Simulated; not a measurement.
# La2Ni2I (P-6m2): melt, quench and glass, part 2 of 4

Aim: pack the atoms of La2Ni2I (P-6m2) at random at 1.08 times the crystal's volume, melt them at 1360 K, quench, and relax to a glass.

DFT PBEsol, scalar-relativistic, plane waves, PAW.

**7. Snapshots as a file**

Positions (Å) and forces (eV/Å):

```xyz
15
Lattice="7.386 0.000 0.000 0.000 7.386 0.000 0.000 0.000 7.386" Properties=species:S:1:pos:R:3:forces:R:3 pbc="T T T" time_fs=102.0 T=958 dE=2.2956
I     4.088   -0.187    0.338    0.100    0.333   -0.389
I     7.209    5.259    6.512   -0.092   -1.417    0.556
I     2.214    2.853    2.075   -0.109    1.266   -1.227
La    0.244    2.537    4.279   -1.219    0.470    0.601
La    4.936    2.936    0.526    0.305    1.015    0.289
La    6.963    6.645    3.846    0.735    0.030   -0.862
La    3.931    0.791    3.503    0.754   -1.296    1.035
La    3.635    4.527    4.928    0.062   -0.095    1.146
La    0.651    0.779    7.565    0.396    0.315   -0.246
Ni    5.822    1.677    6.051   -0.620   -1.009   -0.492
Ni    4.653    4.873    2.906    0.956    0.396   -0.724
Ni    1.688    7.592    2.430   -0.327    0.043   -0.526
Ni    7.230    4.223    2.545   -0.434    0.791    0.036
Ni    2.797    1.964    5.335   -0.020   -0.016    1.238
Ni    2.212    5.547    3.303   -0.487   -0.826   -0.435
15
Lattice="7.386 0.000 0.000 0.000 7.386 0.000 0.000 0.000 7.386" Properties=species:S:1:pos:R:3:forces:R:3 pbc="T T T" time_fs=207.0 T=1900 dE=1.8917
I     4.311    0.010    0.497   -0.030   -0.111   -0.313
I     7.245    5.232    6.581   -0.266   -1.029    0.013
I     1.994    2.718    2.015    0.330    1.504    0.273
La    0.124    2.456    4.553    0.506    0.226   -0.564
La    5.135    3.092    0.466   -0.375    1.104    1.393
La    7.168    6.331    3.697   -0.796    1.048    0.974
La    4.035    0.682    3.727    0.404   -0.521    0.383
La    3.817    4.336    4.811    0.098   -0.323    0.031
La    0.784    0.565    7.700    0.237    0.232   -0.822
Ni    5.608    1.655    6.130   -0.207   -1.387   -0.619
Ni    4.784    4.726    2.602    0.436    0.394    0.371
Ni    1.687    7.647    2.698    0.277    0.356   -0.460
Ni    7.371    4.293    2.522   -0.534   -0.319   -0.524
Ni    3.136    1.623    5.828   -0.329    0.411    0.340
Ni    2.278    5.536    3.119    0.249   -1.584   -0.476
15
Lattice="7.386 0.000 0.000 0.000 7.386 0.000 0.000 0.000 7.386" Properties=species:S:1:pos:R:3:forces:R:3 pbc="T T T" time_fs=309.0 T=1483 dE=1.8471
I     4.259   -0.052    0.769    0.637    0.292   -1.215
I     7.275    5.085    6.600    0.323   -0.353    0.039
I     1.860    2.843    2.082    0.771    0.273   -1.208
La    0.412    2.196    4.591   -0.734   -0.167    0.936
La    5.222    3.181    0.400   -0.667   -0.412    1.346
La    6.955    6.329    3.851    0.615    0.548   -0.381
La    3.896    0.779    3.670    1.466    0.029    1.742
La    4.002    4.346    4.867   -0.436   -0.274    0.065
La    0.905    0.539    7.581    0.333    0.829   -0.342
Ni    5.353    1.248    6.204    0.680   -0.245   -0.293
Ni    4.831    4.951    2.661    0.120    0.141   -0.056
Ni    1.966    7.460    2.567   -0.845   -0.835   -0.075
Ni    7.354    4.075    2.991   -1.102    0.276   -0.613
Ni    3.201    2.083    5.938   -0.879   -0.194   -0.006
Ni    2.320    5.158    2.937   -0.281    0.091    0.059
15
Lattice="7.386 0.000 0.000 0.000 7.386 0.000 0.000 0.000 7.386" Properties=species:S:1:pos:R:3:forces:R:3 pbc="T T T" time_fs=411.0 T=1296 dE=1.8838
I     4.383   -0.145    0.769    0.110    0.131   -0.114
I     7.444    4.880    6.592   -0.117    0.204   -0.004
I     2.169    3.017    2.240   -0.497   -1.679   -0.009
La    0.444    2.268    4.917   -0.673   -0.631   -0.984
La    5.104    3.194    0.500   -0.360    0.117    0.862
La    6.891    6.262    3.663    0.896    0.455    0.326
La    4.038    0.883    4.137   -0.103   -0.525    0.054
La    3.944    4.191    4.961    0.451    0.756   -0.634
La    0.659    0.398    7.854    0.695    0.495   -0.512
Ni    5.390    1.037    6.144    0.775    0.579    0.514
Ni    4.815    5.071    2.658    0.294   -0.003    0.015
Ni    2.289    7.452    2.461   -0.612   -0.153    0.114
Ni    7.140    3.967    2.668   -0.161   -0.184   -0.145
Ni    2.851    2.280    6.223    0.119   -0.710    0.154
Ni    2.462    5.210    2.856   -0.817    1.149    0.363
15
Lattice="7.386 0.000 0.000 0.000 7.386 0.000 0.000 0.000 7.386" Properties=species:S:1:pos:R:3:forces:R:3 pbc="T T T" time_fs=513.0 T=1200 dE=2.4151
I     4.267   -0.071    0.624   -0.561   -0.588    0.958
I     7.355    4.885    6.616    0.023    0.059    0.087
I     2.260    3.003    2.265    0.080   -1.833   -0.523
La    0.404    2.338    4.889   -0.213   -0.393   -1.242
La    5.222    3.054    0.600   -0.545    0.459    0.682
La    6.996    6.208    3.823   -0.031    0.494   -0.140
La    4.089    0.749    4.103   -0.217   -0.300    0.012
La    3.778    4.151    4.723    0.826    0.517    0.879
La    0.358    0.328    7.864    1.026    0.323    0.559
Ni    5.419    1.180    6.348    1.084    0.481   -0.959
Ni    4.620    4.691    2.494    0.614    0.828    0.313
Ni    2.160    7.482    2.811   -0.829   -0.624   -0.130
Ni    7.398    3.902    2.618   -1.771    0.013   -0.139
Ni    3.026    2.236    6.280   -0.291   -0.831   -0.132
Ni    1.892    5.162    3.249    0.805    1.395   -0.225
15
Lattice="7.386 0.000 0.000 0.000 7.386 0.000 0.000 0.000 7.386" Properties=species:S:1:pos:R:3:forces:R:3 pbc="T T T" time_fs=618.0 T=1813 dE=1.5171
I     4.342   -0.157    0.652    0.114    0.368    0.148
I     7.371    5.006    6.757    0.595   -0.174    0.097
I     2.276    2.862    2.198    0.273   -0.211   -0.036
La    0.550    2.241    4.740   -0.875    0.215   -0.337
La    5.343    3.080    0.561   -1.000    0.492    1.412
La    6.816    6.205    4.079    0.408    0.386   -1.073
La    4.114    0.943    4.175   -0.296   -0.223    0.246
La    3.947    4.368    4.737   -0.036   -0.134   -0.534
La    0.665    0.461    7.807    1.101    0.196    0.923
Ni    5.617    1.368    6.338    0.314   -0.507   -0.446
Ni    4.347    4.985    2.414   -0.212    0.507    0.118
Ni    1.892    7.372    3.073   -0.321   -0.014   -0.236
Ni    6.693    4.083    2.788   -0.144   -0.016    0.296
Ni    2.993    2.393    6.523   -0.047   -0.776   -0.720
Ni    1.689    5.110    3.019    0.126   -0.108    0.143
15
Lattice="7.386 0.000 0.000 0.000 7.386 0.000 0.000 0.000 7.386" Properties=species:S:1:pos:R:3:forces:R:3 pbc="T T T" time_fs=720.0 T=1711 dE=1.5434
I     4.251    0.076    0.775    0.213   -0.147   -0.188
I     7.413    4.958    6.936    0.599    0.088    0.177
I     2.138    2.835    1.954    0.412    1.001    1.427
La    0.406    2.247    4.727    0.075    0.417   -0.407
La    5.273    3.089    0.592   -1.093    0.529    0.733
La    7.028    6.243    4.240    0.231    1.040    0.015
La    4.005    0.932    4.342    0.143   -0.417    0.135
La    4.080    4.199    4.387   -0.507    0.741   -0.020
La    0.770    0.555    8.096    0.288   -1.135   -0.476
Ni    6.098    1.264    6.274   -0.515   -0.532    0.224
Ni    4.733    5.239    2.061   -0.297    0.173    0.156
Ni    1.792    7.499    3.266    0.069   -0.085   -0.796
Ni    6.687    4.265    3.152   -0.008   -0.807   -0.909
Ni    2.772    2.290    6.577    0.139   -0.433   -0.366
Ni    1.817    5.243    2.793    0.251   -0.434    0.296
```

**8. The quench, with velocities drawn anew**

input.yaml reads:

```yaml
crystal:
  lattice:
    - [7.3864062302, 0.0, 0.0]
    - [0.0, 7.3864062302, 0.0]
    - [0.0, 0.0, 7.3864062302]
  atoms:
    - { symbol: I, position: [0.5755769144, 0.0103369589, 0.1049830968] }
    - { symbol: I, position: [0.003631203, 0.6712446447, 0.9389555049] }
    - { symbol: I, position: [0.2894839426, 0.3838793689, 0.264479994] }
    - { symbol: La, position: [0.0549025406, 0.3042251601, 0.640009795] }
    - { symbol: La, position: [0.713854118, 0.4181962687, 0.0801463913] }
    - { symbol: La, position: [0.9514383681, 0.8451723754, 0.5740041632] }
    - { symbol: La, position: [0.5421993189, 0.1261488353, 0.5878783232] }
    - { symbol: La, position: [0.5523812365, 0.5685411584, 0.5939347589] }
    - { symbol: La, position: [0.1042319254, 0.0750960264, 0.0960202435] }
    - { symbol: Ni, position: [0.8255071188, 0.1711456079, 0.8494569739] }
    - { symbol: Ni, position: [0.64072834, 0.7093396323, 0.2790492389] }
    - { symbol: Ni, position: [0.2425705818, 0.0152353176, 0.442184071] }
    - { symbol: Ni, position: [0.9053034675, 0.5774196516, 0.4267421312] }
    - { symbol: Ni, position: [0.3753365972, 0.3100668454, 0.890399378] }
    - { symbol: Ni, position: [0.2459421668, 0.7098287889, 0.3781441895] }
basis:
  ecutwfc: 420
kpoints:
  mp_grid: { grid: [1, 1, 1] }
hamiltonian:
  xc: pbesol
scf:
  occupations: { method: gaussian, width: 0.1 }
  convergence: { dr2_threshold: 1.0e-06 }
output:
  forces: true
  stress: true
  eigenvalues: true
md:
  timestep: 3.0
  n_steps: 240
  ensemble: nvt_langevin
  friction: 0.04
  temperature: 1360
  initial_velocities: maxwell_boltzmann
  seed: 410672
  temperature_schedule: [{ n_steps: 240, end_temperature: 300 }]
```

Launch:

```console
> dft run input.yaml --threads 8 --pin off --max-ram 14336MiB --backend cpu --events-out ev --progress --plain --runs-dir out
```

Log (excerpt; [...] marks lines left out):

```text
Warning: md: disabling space-group detection — thermal motion breaks the input geometry's symmetry, so no spatial operation reduces the k-mesh or symmetrises the density; time reversal is kept, so that k and −k are solved as one point where they differ and the mesh holds both, and exact [...]
Warning: scf.convergence.dr2_threshold = 1e-6 eV is looser than this run's default, which is 1e-7 eV or tighter. The error in the forces grows as the threshold's square root, so leave the key out unless less accurate forces are enough
Warning: output.stress: scf.convergence.dr2_threshold = 1e-6 eV is looser than the 1.5e-9 eV advised for a printed stress (1e-10 eV for each atom of the cell: 15). What an SCF threshold leaves in a stress goes as its square root, and in the free energy as the threshold itself, and one [...]
Warning: RAYON_NUM_THREADS=8 ignored (pool sized by the plan → 8); use --threads N
[...]
md step     0: t =     0.00 fs  T =  1269.3 K (target 1360.0 K)  F+E_penalty+E_count = -94096.37123484 eV  E_kin = 2.461110 eV  P_inst = 0.5495 GPa  (14 SCF iters)
[...]
md step     8: t =    24.00 fs  T =  1224.4 K (target 1326.9 K)  F+E_penalty+E_count = -94096.37565518 eV  E_kin = 2.373913 eV  P_inst = 0.7369 GPa  (9 SCF iters)
[...]
md step    16: t =    48.00 fs  T =  1331.7 K (target 1291.5 K)  F+E_penalty+E_count = -94096.77889338 eV  E_kin = 2.582092 eV  P_inst = 0.3434 GPa  (9 SCF iters)
[...]
md step    24: t =    72.00 fs  T =  1410.8 K (target 1256.2 K)  F+E_penalty+E_count = -94096.88084331 eV  E_kin = 2.735374 eV  P_inst = 0.1926 GPa  (10 SCF iters)
[...]
md step    31: t =    93.00 fs  T =   930.1 K (target 1225.3 K)  F+E_penalty+E_count = -94096.43900711 eV  E_kin = 1.803459 eV  P_inst = 0.0039 GPa  (10 SCF iters)
md step    32: t =    96.00 fs  T =   953.2 K (target 1220.9 K)  F+E_penalty+E_count = -94096.40663835 eV  E_kin = 1.848138 eV  P_inst = -0.0378 GPa  (9 SCF iters)
```

**9. The output, continued: quench, thermostat set-point from 1360 to 300 K**

Output, continued (excerpt; [...] marks lines left out):

```text
md step    33: t =    99.00 fs  T =   684.4 K (target 1216.5 K)  F+E_penalty+E_count = -94096.38410722 eV  E_kin = 1.326887 eV  P_inst = -0.2577 GPa  (9 SCF iters)
[...]
md step    63: t =   189.00 fs  T =   750.0 K (target 1084.0 K)  F+E_penalty+E_count = -94096.24079916 eV  E_kin = 1.454179 eV  P_inst = 1.3053 GPa  (8 SCF iters)
[...]
md step   123: t =   369.00 fs  T =   967.7 K (target 819.0 K)  F+E_penalty+E_count = -94096.48975296 eV  E_kin = 1.876235 eV  P_inst = 0.8721 GPa  (9 SCF iters)
[...]
md step   153: t =   459.00 fs  T =   696.4 K (target 686.5 K)  F+E_penalty+E_count = -94096.68807716 eV  E_kin = 1.350223 eV  P_inst = -0.1034 GPa  (8 SCF iters)
md step   154: t =   462.00 fs  T =   730.2 K (target 682.0 K)  F+E_penalty+E_count = -94096.68398549 eV  E_kin = 1.415797 eV  P_inst = -0.0587 GPa  (9 SCF iters)
```

**10. The log goes on: quench, thermostat set-point from 1360 to 300 K**

Output, continued (excerpt; [...] marks lines left out):

```text
md step   155: t =   465.00 fs  T =   666.4 K (target 677.6 K)  F+E_penalty+E_count = -94096.67339510 eV  E_kin = 1.292040 eV  P_inst = -0.0831 GPa  (9 SCF iters)
[...]
md step   176: t =   528.00 fs  T =   803.2 K (target 584.9 K)  F+E_penalty+E_count = -94096.58762966 eV  E_kin = 1.557360 eV  P_inst = -0.4321 GPa  (9 SCF iters)
[...]
  atom   7  La     0.12660735    -0.32423381    -0.06375622
  atom   8  La     0.77120577     0.80416884     0.04013676
[...]
--- Stress (GPa, compression-positive) ---
       -1.196581       1.905460       0.001051
        1.905458      -1.781159      -0.809556
        0.001048      -0.809553      -0.802651
  P = ⅓ Tr σ = -1.2601 GPa (-12.601 kbar)
--- Band table (eV) ---
[...]
--- MD trajectory: 240 steps, t = 0.0 → 720.0 fs ---
  final state: T = 214.4 K   F+E_penalty+E_count = -94097.35955981 eV   E_kin = 0.415699 eV
```

Wall time 6.4 min (8 threads of Arm Neoverse V1, shared host); peak memory 0.63 GiB.

**11. The trajectory**

The trajectory, every 13 steps (energies from step 0); msd is the mean square displacement from the start, the centre of mass held:

```tsv
time (fs)	T (K)	potential energy change (meV/atom)	pressure (GPa)	msd Ni (Å²)	msd I (Å²)	msd La (Å²)
0.0	1269	0.0	0.5	0.000	0.000	0.000
39.0	1097	-18.2	0.3	0.062	0.010	0.012
78.0	1478	-26.8	0.3	0.175	0.029	0.052
117.0	1135	-5.1	-0.5	0.264	0.048	0.075
156.0	890	-17.1	0.5	0.395	0.062	0.078
195.0	975	15.8	1.5	0.432	0.117	0.106
234.0	1221	27.7	1.1	0.504	0.125	0.131
273.0	930	-33.7	-0.2	0.528	0.112	0.109
312.0	809	-41.5	-0.4	0.559	0.156	0.116
351.0	1080	-24.3	0.2	0.462	0.164	0.108
390.0	550	-7.4	0.6	0.404	0.158	0.089
429.0	426	-26.6	-0.4	0.428	0.164	0.078
468.0	561	-19.0	-0.1	0.510	0.145	0.077
507.0	726	-15.6	-0.2	0.575	0.107	0.077
546.0	863	-25.5	-1.0	0.555	0.119	0.115
585.0	438	-39.9	-0.8	0.575	0.168	0.135
624.0	323	-52.2	-0.9	0.548	0.188	0.131
663.0	292	-61.7	-1.0	0.495	0.141	0.140
702.0	197	-66.4	-1.3	0.514	0.123	0.150
720.0	214	-65.9	-1.1	0.518	0.120	0.151
```

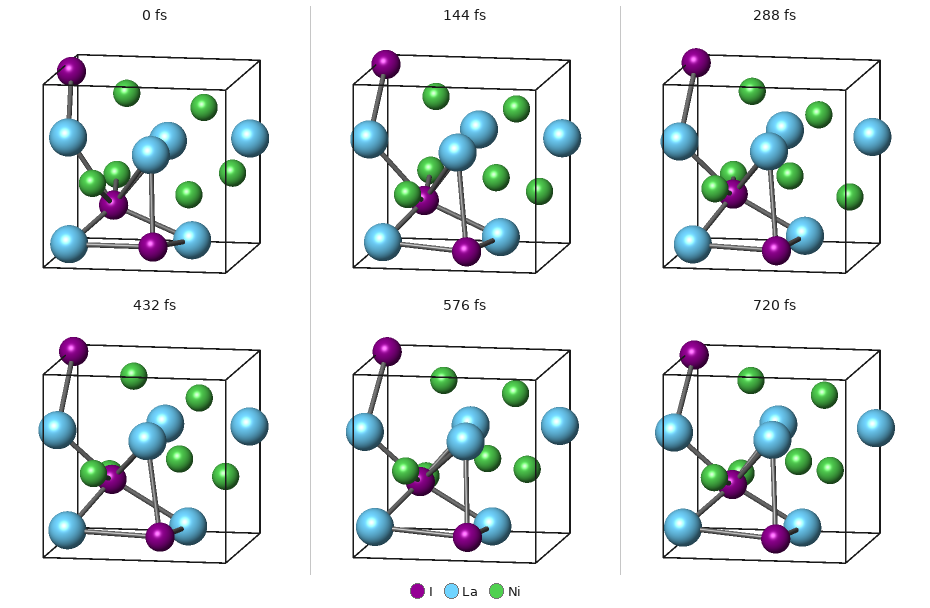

Six frames of the run, seen slightly off an axis. Each atom of the cell is drawn once. Atoms are followed across the cell's faces. Sticks are the contacts of the first frame, kept unless stretched by 40 %.

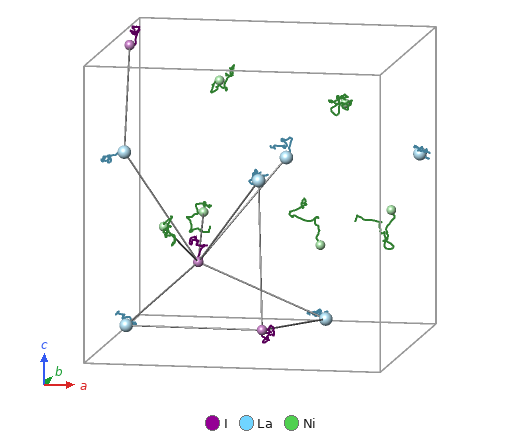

The track of every atom over the whole run, drawn from its starting place (pale balls).

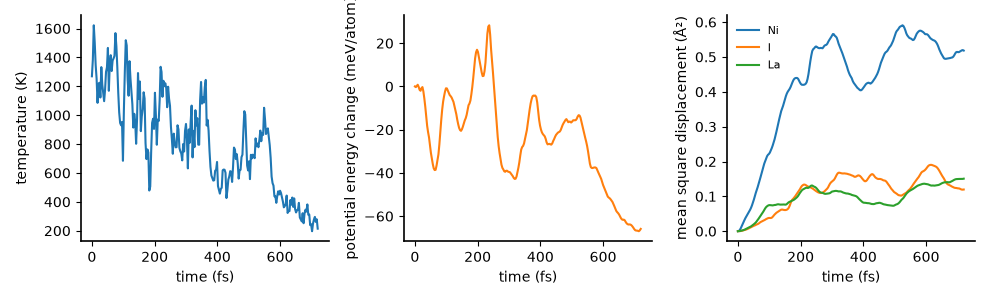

Traces against time; each panel has its own scale.

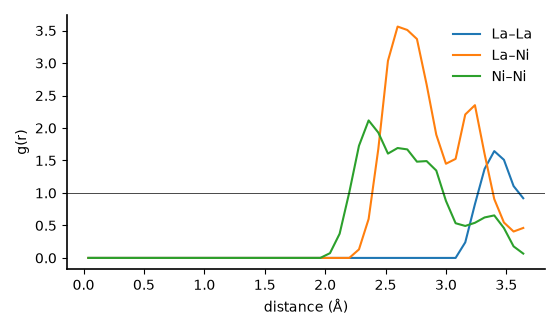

Pair distribution functions over the second half of the run, in bins of 0.08 Å, lightly smoothed, out to 3.7 Å.

First peaks of g(r) (not always the tallest), and, where a minimum follows, the mean number of second-named atoms round a first-named one up to the next minimum:

```tsv
pair	peak (Å)	height	minimum (Å)	neighbours
La–Ni	2.60	3.6	-	-
Ni–Ni	2.36	2.1	3.16	1.6
```

**12. Positions and forces**

Extended XYZ, with forces in eV/Å:

```xyz
15
Lattice="7.386 0.000 0.000 0.000 7.386 0.000 0.000 0.000 7.386" Properties=species:S:1:pos:R:3:forces:R:3 pbc="T T T" time_fs=102.0 T=1038 dE=-0.0137
I     4.419    0.087    0.534   -0.281    0.198    0.390
I     0.156    5.087    6.987    0.009   -0.518   -0.133
I     2.153    2.978    1.948    0.397    0.054    1.616
La    0.253    2.253    4.715    0.368    0.526   -0.927
La    5.224    3.198    0.740   -0.376    0.066    0.003
La    7.243    6.223    4.136   -0.343    0.015   -0.047
La    3.809    0.812    4.365    1.863    0.570    0.465
La    4.164    4.515    4.800   -0.747   -0.226   -1.415
La    0.905    0.585    0.702    0.149   -0.333   -0.962
Ni    6.344    0.836    6.415   -0.404    0.107   -0.094
Ni    4.594    5.664    2.470   -0.183   -0.114    0.607
Ni    2.071    0.086    3.041   -0.868   -0.386   -0.463
Ni    6.605    4.146    2.596   -0.210    0.045    0.655
Ni    2.739    1.887    6.383    0.286    0.181    0.110
Ni    1.936    5.203    2.941    0.340   -0.187    0.196
15
Lattice="7.386 0.000 0.000 0.000 7.386 0.000 0.000 0.000 7.386" Properties=species:S:1:pos:R:3:forces:R:3 pbc="T T T" time_fs=207.0 T=795 dE=0.1695
I     4.295    0.069    0.464    1.089   -1.305    2.008
I     0.041    5.227    7.220    0.132   -0.937    0.431
I     2.272    3.064    2.328   -0.147   -1.420    0.401
La   -0.026    2.449    4.501    0.383   -0.525    0.188
La    5.015    3.237    0.638    0.135   -0.260    0.039
La    7.212    6.117    4.345   -0.384    0.691   -0.434
La    3.923    0.910    4.534    0.700   -0.692   -1.832
La    3.923    4.502    4.793   -0.345    0.297   -1.065
La    1.023    0.544    0.748   -0.347    0.838   -1.084
Ni    6.034    0.862    6.318    0.582    0.633   -0.295
Ni    4.402    5.560    2.597   -0.264    0.177    0.340
Ni    2.056    0.133    2.871   -0.315    0.204    0.724
Ni    6.554    4.392    2.342   -0.032    0.232    0.223
Ni    3.099    1.512    6.512   -1.466    2.191    0.195
Ni    1.839    5.315    2.954    0.279   -0.125    0.160
15
Lattice="7.386 0.000 0.000 0.000 7.386 0.000 0.000 0.000 7.386" Properties=species:S:1:pos:R:3:forces:R:3 pbc="T T T" time_fs=309.0 T=901 dE=-0.6149
I     4.447    0.022    0.678   -0.031    0.263    0.259
I     0.218    5.017    7.287    0.390   -0.291    0.324
I     2.057    3.032    2.459    0.906   -0.505   -0.135
La    0.037    2.205    4.551   -0.160    0.445    0.347
La    4.874    3.475    0.660   -0.309   -0.163    0.197
La    7.124    6.046    4.403   -0.031    0.397   -0.251
La    3.914    0.939    4.501   -0.185    0.262   -0.265
La    3.907    4.509    4.791   -0.211   -0.364   -1.124
La    0.870    0.775    0.780   -0.160   -0.354   -0.907
Ni    6.006    0.951    6.089   -0.225   -0.199    0.699
Ni    3.856    5.886    2.755    0.625    0.194    0.028
Ni    1.825    0.157    3.007   -0.040    0.517    0.405
Ni    6.490    4.413    2.225   -0.249    0.386    0.433
Ni    3.160    1.811    6.790    0.058    0.149   -0.029
Ni    1.589    5.392    2.714   -0.377   -0.736    0.018
15
Lattice="7.386 0.000 0.000 0.000 7.386 0.000 0.000 0.000 7.386" Properties=species:S:1:pos:R:3:forces:R:3 pbc="T T T" time_fs=411.0 T=489 dE=-0.3385
I     4.472    0.260    0.753   -0.844   -0.484    0.532
I     0.115    5.083    7.312    0.646   -0.033    0.081
I     2.066    2.925    2.554    0.860   -0.196   -0.363
La   -0.034    2.043    4.641    0.300    0.979   -0.383
La    5.074    3.382    0.724   -1.266    0.189    0.152
La    7.020    6.021    4.352    0.328    0.324    0.318
La    3.864    0.993    4.406    0.556    0.372    0.779
La    3.968    4.427    4.638   -0.401   -0.144   -0.340
La    0.648    0.815    0.895    0.215   -0.568   -0.425
Ni    5.997    0.995    6.363    0.010   -0.190    0.043
Ni    4.213    6.155    2.911   -0.016   -0.350   -0.353
Ni    1.863   -0.014    3.227   -0.240   -0.123   -0.251
Ni    6.430    4.352    2.545   -0.061   -0.101    0.404
Ni    3.023    2.382    6.866    0.003   -0.392   -0.194
Ni    1.500    5.214    2.550   -0.090    0.719    0.002
15
Lattice="7.386 0.000 0.000 0.000 7.386 0.000 0.000 0.000 7.386" Properties=species:S:1:pos:R:3:forces:R:3 pbc="T T T" time_fs=513.0 T=727 dE=-0.2336
I     4.438    0.158    0.862   -0.389   -0.349   -0.123
I     0.184    5.061    7.376    0.379   -0.415    0.082
I     1.930    2.843    2.400    1.722    0.823   -0.164
La    0.062    2.131    4.625   -0.474   -0.435    0.889
La    5.019    3.268    0.742   -0.107    0.715    0.304
La    6.945    5.974    4.462    0.875    0.724   -0.271
La    4.020    1.199    4.423    0.009    0.396    0.584
La    3.819    4.510    4.614   -0.123    0.022   -0.402
La    0.707    0.657    0.961   -0.320   -0.900   -0.671
Ni    5.859    0.813    6.366    0.326    0.172   -0.218
Ni    4.125    6.394    2.998   -0.068   -0.835   -0.248
Ni    1.978    0.006    3.486   -0.875   -0.747   -0.458
Ni    6.482    4.072    2.875   -0.379   -0.169    0.128
Ni    3.165    2.102    6.988   -0.221   -0.259   -0.023
Ni    1.564    5.187    2.353   -0.355    1.258    0.591
15
Lattice="7.386 0.000 0.000 0.000 7.386 0.000 0.000 0.000 7.386" Properties=species:S:1:pos:R:3:forces:R:3 pbc="T T T" time_fs=618.0 T=385 dE=-0.7708
I     4.467    0.096    0.733   -0.554   -0.235   -0.156
I     0.278    4.888    7.324   -0.006   -0.223   -0.129
I     2.099    2.977    2.458   -0.419   -0.652   -0.467
La   -0.166    2.357    4.502    0.560   -0.942    0.823
La    4.770    3.369    0.693    0.349    0.832   -0.186
La    7.088    6.056    4.339    0.089    0.619    0.035
La    4.041    1.207    4.390    0.096    0.172    0.241
La    3.733    4.499    4.559    0.229    0.373    0.689
La    0.541    0.657    1.013    0.152    0.198   -0.756
Ni    6.169    0.870    6.556    0.083    0.300   -0.332
Ni    4.060    6.277    2.900    0.028   -0.377   -0.502
Ni    1.882    0.084    3.150   -0.131   -0.116    0.255
Ni    5.898    4.069    3.005   -0.171   -0.115   -0.116
Ni    3.050    2.209    6.720   -0.296   -0.124    0.192
Ni    1.736    5.359    2.288   -0.009    0.291    0.409
15
Lattice="7.386 0.000 0.000 0.000 7.386 0.000 0.000 0.000 7.386" Properties=species:S:1:pos:R:3:forces:R:3 pbc="T T T" time_fs=720.0 T=214 dE=-0.9883
I     4.356    0.111    0.699    0.096    0.253   -0.581
I     0.141    4.948    7.203    0.224   -0.248    0.042
I     2.089    2.829    2.380   -0.094    0.205    0.120
La   -0.173    2.289    4.497    0.785   -0.134    0.281
La    4.803    3.453    0.626   -0.145    0.607    0.257
La    7.277    6.153    4.274   -0.965   -0.384    0.103
La    4.003    1.263    4.495    0.127   -0.324   -0.064
La    3.639    4.474    4.585    0.771    0.804    0.040
La    0.473    0.789    0.925   -0.295   -0.339   -0.963
Ni    6.186    0.883    6.431   -0.367   -0.114    0.164
Ni    4.126    6.229    2.820    0.292   -0.244    0.103
Ni    1.882    0.052    3.106    0.314    0.135   -0.219
Ni    5.832    3.995    2.874   -0.197   -0.154    0.248
Ni    2.955    2.225    6.705   -0.392   -0.144    0.154
Ni    1.980    5.256    2.441   -0.154    0.081    0.314
```

(Continued in part 3 of 4.)
